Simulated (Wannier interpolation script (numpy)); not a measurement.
# The intrinsic spin Hall effect of Ti

Titanium (Ti) in the hexagonal space group P6₃/mmc, a = 2.950 Å and c = 4.680 Å. Bands with spin–orbit coupling from PBE in Quantum ESPRESSO were turned into Wannier functions on 5 × 5 × 3 k-points and interpolated to 95 × 95 × 57 for the sum, with Fermi occupations at 300 K. Here σ^z_xy means spin along z carried along x by a field along y, in units of (ħ/e) S/cm; papers that use ħ/2e print twice the number. Here x lies along a and z along c.

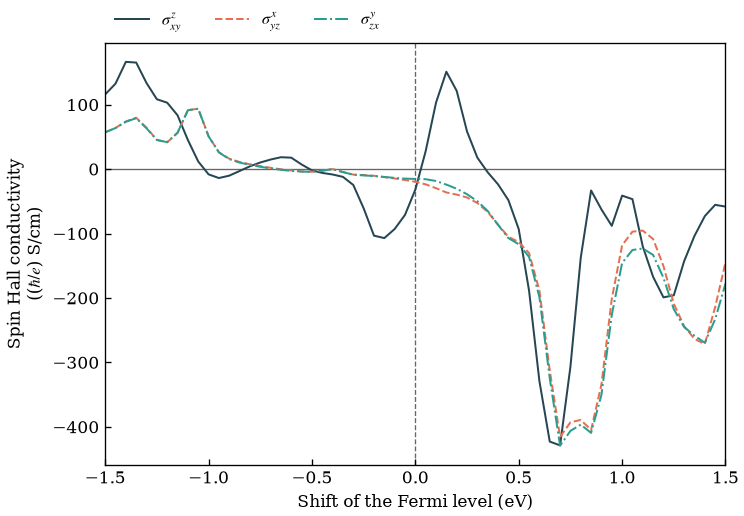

The component σ^z_xy of the neutral crystal, at zero shift, is −32 (ħ/e) S/cm. It is sensitive to the filling: within 0.1 eV to either side it ranges from −93 to 103 (ħ/e) S/cm. σ^z_xy lies farthest from zero at +0.70 eV, with −429 (ħ/e) S/cm. Other potentials or Wannier functions can move such values by a tenth or more. Small kinks in the curve can come from the finite mesh. The other components shown are σ^x_yz = −20 and σ^y_zx = −15 (ħ/e) S/cm at the Fermi level. The bands are held fixed while the Fermi level moves. The sum holds the intrinsic contribution only, without scattering.

Unless a measurement is named, the values are calculated.

Wall times in the study that this comes from, which may hold more runs than are used here (PBE, spin-orbit, Ti, 2 atoms, cutoff 966 eV), on shared hosts:

| program | run | k-mesh | hardware | wall time |
| --- | --- | --- | --- | --- |
| Quantum ESPRESSO's pw.x | SCF | 8×8×5 | 8 MPI ranks of Arm Neoverse V2 | 12 s |
| Quantum ESPRESSO's pw.x | states at fixed density | 5×5×3 | 8 MPI ranks of Arm Neoverse V2 | 50 s |
| Wannier interpolation script | sums over meshes up to 95×95×57 | 5×5×3 | 8 threads of Arm Neoverse V2 | 24 s |

Each time is that of one step. Some steps read the files of earlier runs, which need not all be listed here.
